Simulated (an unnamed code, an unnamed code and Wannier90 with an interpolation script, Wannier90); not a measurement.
# From a coarse GW mesh to bands everywhere: MgF2 (Sellaite)

Aim: the G0W0 bands of MgF2 (Sellaite) along the symmetry lines, with the gap off the mesh.

Method: PBE, Wannier functions and G0W0, plane waves, PAW, in the unnamed code.

## (1) The structure

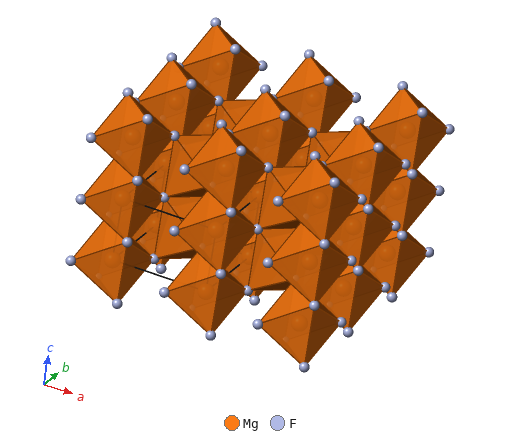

Start, viewed from a free direction; magnesium orange, fluorine light blue. 2×2×2 cells are drawn. Some periodic images of atoms are drawn too.

As a file:

```cif
data_structure
_symmetry_space_group_name_H-M 'P 1'
_symmetry_Int_Tables_number 1
_cell_length_a 4.6250
_cell_length_b 4.6250
_cell_length_c 3.0520
_cell_angle_alpha 90.000
_cell_angle_beta 90.000
_cell_angle_gamma 90.000
_cell_volume 65.28
loop_
_atom_site_label
_atom_site_type_symbol
_atom_site_fract_x
_atom_site_fract_y
_atom_site_fract_z
_atom_site_occupancy
Mg1 Mg 0.00000 0.00000 0.00000 1
Mg2 Mg 0.50000 0.50000 0.50000 1
F3 F 0.30300 0.30300 0.00000 1
F4 F 0.19700 0.80300 0.50000 1
F5 F 0.69700 0.69700 0.00000 1
F6 F 0.80300 0.19700 0.50000 1
```

The cell and positions come from the Crystallography Open Database and are kept as given unless a step says otherwise. The default PAW set here is soft_2. Its files were made with PBE.

## (2) PBE bands

The cheap functional maps the bands first; the places of the edges decide which points the dearer methods must see.

This step: DFT, PBE, plane waves, PAW.

Input file input.yaml:

```yaml
crystal:
  lattice:
    - [4.625, 0.0, 0.0]
    - [0.0, 4.625, 0.0]
    - [0.0, 0.0, 3.052]
  atoms:
    - { symbol: Mg, position: [0.0, 0.0, 0.0] }
    - { symbol: Mg, position: [0.5, 0.5, 0.5] }
    - { symbol: F, position: [0.303, 0.303, 0.0] }
    - { symbol: F, position: [0.197, 0.803, 0.5] }
    - { symbol: F, position: [0.697, 0.697, 0.0] }
    - { symbol: F, position: [0.803, 0.197, 0.5] }
kpoints:
  mp_grid: { grid: [4, 4, 6] }
  band_path:
    path:
      - [[0.0, 0.0, 0.0], [0.0, 0.5, 0.0], [0.5, 0.5, 0.0], [0.0, 0.0, 0.0], [0.0, 0.0, 0.5], [0.0, 0.5, 0.5], [0.5, 0.5, 0.5], [0.0, 0.0, 0.5]]
      - [[0.0, 0.5, 0.0], [0.0, 0.5, 0.5]]
      - [[0.5, 0.5, 0.0], [0.5, 0.5, 0.5]]
    npoints: 10
hamiltonian:
  xc: pbe
scf:
  occupations: { method: fermi_dirac, width: 0.02 }
  n_extra_bands: 34
output:
  eigenvalues: true
  fatbands: true
  write_density: true
  write_potential: true
  elf: true
  volumetric_format: npy
```

Run with:

```console
$ dft run input.yaml --threads 8 --pin off --max-ram 18432MiB --backend cpu --events-out ev --progress --plain --runs-dir out
```

Numbers of over 12 decimals in the logs are rounded to 6 here.

Log:

```text
scf.n_extra_bands = 34 over 24 filled bands (N_el = 48.0): the run solves 58 bands
Engine: dft, aarch64-unknown-linux-gnu
Pseudopotentials: kind: paw
Pseudopotential: Mg, paw, valence charge 10, recommended cutoff 420 eV (normal), Mg.paw
Pseudopotential: F, paw, valence charge 7, recommended cutoff 420 eV (normal), F.paw
Functional definition: PBE
  parameter kappa = 0.804
  parameter beta = 0.066725
  exchange = pbe_x(kappa = kappa, mu = beta*pi^2/3)
  correlation = pbe_c(beta = beta)
Crystal: 6 atoms, lattice volume = 65.284 Å³
Basis set: ecut = 420 eV, 1259 PW (Γ)
Bands: 58, of which v1, the nominal top of the filled ones, is band 24 counted from 1 (23 counted from 0)
Symmetry: 16 space group operations
Space group: P42/mnm (ITA 136), of the structure as read, at distance tolerance 4.0e-5 Å
k-points: 24 of 96
Non-local potential: Mg, projectors of the file, l = 0: 3, l = 1: 2, l = 2: 1
Non-local potential: F, projectors of the file, l = 0: 2, l = 1: 2, l = 2: 1
PAW form: soft (Blöchl's): semilocal exchange-correlation on the pseudo side does not see the compensation charge
PAW one-centre angular grid: Mg, 110 points (default); XC on 64 Gauss nodes
PAW one-centre angular grid: F, 110 points (default); XC on 64 Gauss nodes
Initial density: superposition of atomic densities (neutral atoms: chi_scale 0, normalization atom), corrected by the library's trained network
Initial wavefunctions: pseudopotential atomic-orbital guess
Functional: x = pbe(κ = 0.804, μ = 0.219515), c = pbe(β = 0.066725)
SCF iter   1: F=—  HF=-7091.070028 eV  |F-HF|=—  |Δ(HF+E_count)|=         —  Δρ=6.79e-4  dr2=1.73e-4  ethr=1.77e-3  ⟨swp⟩=6.0  Hψ=6674  notcnv=0  defer=312
preconditioner: auto → Resta (q_TF=auto, 2.592 Å⁻¹)  ε∞=1.7  [insulator: Δε(μ)=7.128 eV  Ē_g=31.187 eV  σ=0.020 eV  W_gap=1.00  n_scr=18 (ndim 8)  ℏωp=26.0 eV  f_vac=0.092  D(μ)=0.00/eV (n_scr^D=0)  ε∞_Penn≈1.7]
SCF iter   2: F=—  HF=-7091.070175 eV  |F-HF|=—  |Δ(HF+E_count)|=   1.47e-4  Δρ=3.84e-4  dr2=6.62e-5  ethr=3.61e-7  ⟨swp⟩=2.5  Hψ=2286  notcnv=0  defer=584
SCF iter   3: F=—  HF=-7091.070340 eV  |F-HF|=—  |Δ(HF+E_count)|=   1.65e-4  Δρ=2.38e-4  dr2=2.05e-5  ethr=1.38e-7  ⟨swp⟩=2.0  Hψ=1295  notcnv=0  defer=584
SCF iter   4: F=—  HF=-7091.070334 eV  |F-HF|=—  |Δ(HF+E_count)|=   5.51e-6  Δρ=3.49e-5  dr2=3.63e-7  ethr=4.27e-8  ⟨swp⟩=2.0  Hψ=1064  notcnv=0  defer=584
SCF iter   5: F=—  HF=-7091.070335 eV  |F-HF|=—  |Δ(HF+E_count)|=   1.33e-7  Δρ=1.92e-5  dr2=1.23e-7  ethr=7.57e-10  ⟨swp⟩=2.0  Hψ=1186  notcnv=0  defer=584
SCF iter   6: F=-7091.070335 eV  HF=-7091.070335 eV  |F-HF|=1.94e-9  |Δ(HF+E_count)|=   1.82e-7  Δρ=4.70e-6  dr2=6.79e-9  ethr=2.08e-10  ⟨swp⟩=10.7  Hψ=7356  notcnv=0
SCF 1 converged in 6 iterations: F = -7091.070335 eV  dr2 = 6.79e-9
[...]
NSCF: frozen V_eff on 93 k-points
SCF converged after 6 iterations
Free energy (F): -7091.070335 eV
Harris-Foulkes:  -7091.070335 eV  (|F-HF|=1.94e-9)
Internal energy: -7091.070335 eV  (E = F + TS)
E sigma→0 (E₀):  -7091.070335 eV
Fermi energy:    6.006946 eV
--- Per-component energies (eV) ---
  E_band       = -818.075290
  E_kinetic    = 987.640853
  E_local      = -5308.388377  (includes V_loc(G=0)·N_el)
  E_nonlocal   = 483.940481
  E_hartree    = 1914.121225
  E_xc         = -380.941355
  E_vxc        = -488.810426  (∫ρ·V_xc dr)
  E_paw        = -1387.886687  (= ΣΔE_a)
  E_vpaw       = -320.712886  (= ΣTr[D̂ρ^β])
  E_aug_tail   = 0.008348  (compensation charges beyond the density's cutoff)
  E_ewald      = -3399.564823
  E_smearing   = -0.000000  (= −TS)
  E_closure    = 0.000000  (closes the sum)
  Σ components = -7091.070335   (vs F -7091.070335, Δ=0.00e0)
--- Band table (eV; the first three rows and the last of 24) ---
  k-point 0: bands = [... 20 lower, 1.7170, 2.1202, 2.1202, 2.4396, 9.5742, 14.7310, 14.7310, 16.2111, ... 30 higher]
  k-point 1: bands = [... 20 lower, 1.2334, 2.0290, 2.0290, 2.3048, 10.3702, 15.3341, 15.3341, 16.5084, ... 30 higher]
  k-point 2: bands = [... 20 lower, 0.8512, 1.7869, 1.7869, 1.9039, 12.1960, 16.0854, 16.6421, 16.6421, ... 30 higher]
  k-point 23: bands = [... 20 lower, 1.8323, 1.8323, 1.9617, 1.9617, 15.7851, 15.7851, 15.7921, 15.7921, ... 30 higher]
```

Wall time 2.8 s (8 threads of Arm Neoverse V1, shared host); peak memory 0.5 GiB; 20 s of CPU time.

Numbers from this step:

- filled bands: 24
- gap: 7.135 eV
- valence top at: Γ
- conduction bottom at: Γ
- least direct gap: 7.135 eV

The gap is direct, at Γ.

Electronic bands along the path, in eV, zero at the top of the highest nominally filled band:

```
    point  band 21  band 22  band 23  band 24  band 25  band 26  band 27  band 28
        Γ    -0.72    -0.32    -0.32     0.00     7.13    12.29    12.29    13.77
        X    -0.97    -0.97    -0.38    -0.38     9.54     9.54    13.54    13.54
        M    -0.94    -0.94    -0.77    -0.77    11.25    11.25    11.33    11.33
        Γ    -0.72    -0.32    -0.32     0.00     7.13    12.29    12.29    13.77
        Z    -1.15    -1.15    -0.85    -0.85    11.87    11.87    14.99    14.99
        R    -0.73    -0.73    -0.66    -0.66    12.78    12.78    13.49    13.49
        A    -0.61    -0.61    -0.48    -0.48    13.35    13.35    13.35    13.35
        Z    -1.15    -1.15    -0.85    -0.85    11.87    11.87    14.99    14.99
jump to X    -0.97    -0.97    -0.38    -0.38     9.54     9.54    13.54    13.54
        R    -0.73    -0.73    -0.66    -0.66    12.78    12.78    13.49    13.49
jump to M    -0.94    -0.94    -0.77    -0.77    11.25    11.25    11.33    11.33
        A    -0.61    -0.61    -0.48    -0.48    13.35    13.35    13.35    13.35
```

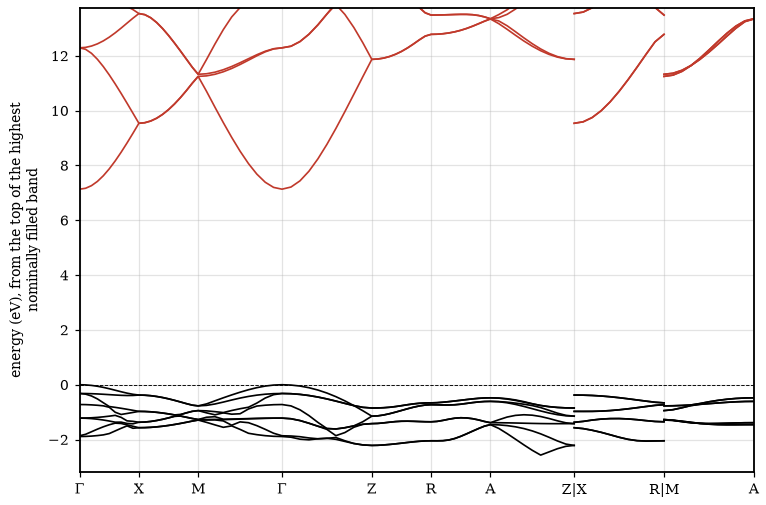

Electronic bands along the path; lines of filled and empty bands in two colours.

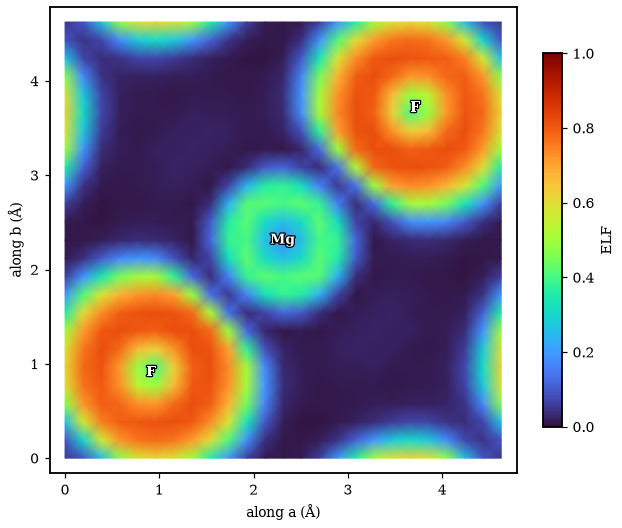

ELF in the ab plane at fractional z = 0.000, with atoms of Mg and F within 0.2 Å of it. It is the smooth field of the valence electrons, not physical close to the nuclei. The map starts off the cell's origin, so that atoms lie inside it.

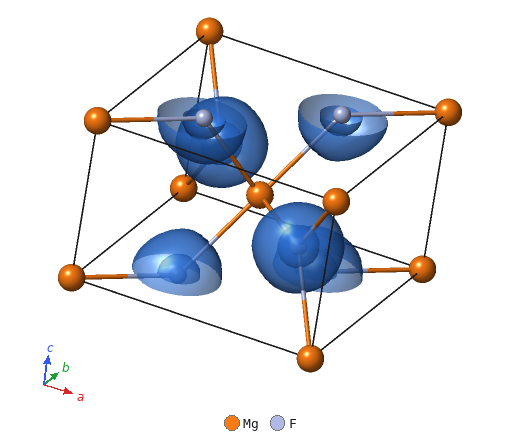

Surface of ELF = 0.74.

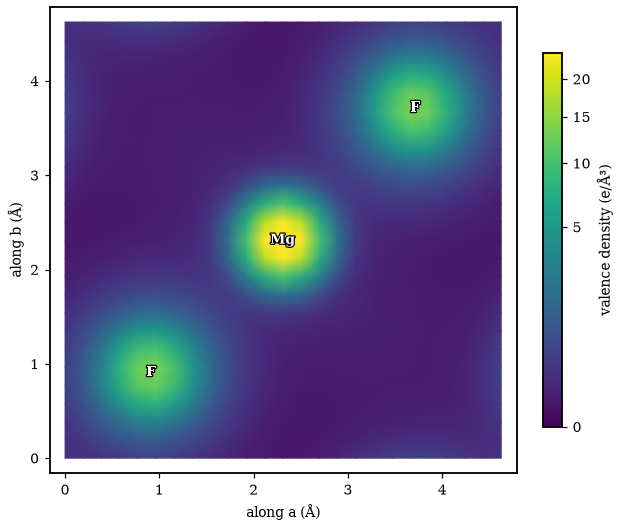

Valence density in the ab plane at fractional z = 0.000, with atoms of Mg and F within 0.2 Å of it. It is the smooth field of the valence electrons, not physical close to the nuclei. The map starts off the cell's origin, so that atoms lie inside it. The colour scale is stretched toward low values.

## (3) Overlaps and projections on 8×8×12

This step: overlaps and projections of PBE states for Wannier90, plane waves, PAW.

input.yaml, the sections that differ from step 2:

```yaml
kpoints:
  mp_grid: { grid: [4, 4, 6] }
scf:
  occupations: { method: fixed }
  n_extra_bands: 34
output:
  wannier:
    kmesh: [8, 8, 12]
    projections: [{ species: F, l: p, shell: 2 }, { species: Mg, l: s, shell: 3 }]
    minimise: false
    seedname: w
    disentanglement: { window: [-1.77, 18.93], frozen_window: [-1.77, 11.97] }
# crystal, hamiltonian: as in step 2
```

Log:

```text
[...]
Crystal: 6 atoms, lattice volume = 65.284 Å³
Basis set: ecut = 420 eV, 1259 PW (Γ)
Bands: 58, of which v1, the nominal top of the filled ones, is band 24 counted from 1 (23 counted from 0)
Symmetry: 16 space group operations
[...]
k-points: 24 of 96
[...]
--- Band table (eV; the first three rows and the last of 24) ---
  k-point 0: bands = [... 20 lower, 1.7170, 2.1202, 2.1202, 2.4396, 9.5742, 14.7310, 14.7310, 16.2111, ... 30 higher]
  k-point 1: bands = [... 20 lower, 1.2334, 2.0290, 2.0290, 2.3048, 10.3702, 15.3341, 15.3341, 16.5084, ... 30 higher]
  k-point 2: bands = [... 20 lower, 0.8512, 1.7869, 1.7869, 1.9039, 12.1960, 16.0854, 16.6421, 16.6421, ... 30 higher]
  k-point 23: bands = [... 20 lower, 1.8323, 1.8323, 1.9617, 1.9617, 15.7851, 15.7851, 15.7921, 15.7921, ... 30 higher]
[key lines of the parts left out:]
SCF converged after 6 iterations
Free energy (F): -7091.070335 eV
Fermi energy:    2.439571 eV
```

It took 11 s on 8 threads; peak memory 1.3 GiB; 61 s of CPU time.

[end of part 1 of 3]

[Paths, hosts, dates, memory and timing lines, banners, echoed tables and standing remarks are left out of the program output.]

[Logs are printed without paths, hosts, clocks, repeated set-up lines and the standing remarks that a program may print on its own settings, such as how far it seeks lower states.]

[Runs of the session that timed out or met a known fault of the program may be left out.]

[Hosts, paths, dates, database ids (printed as entryN), source tags and the programs' standing remarks are cut or masked in the printed files.]
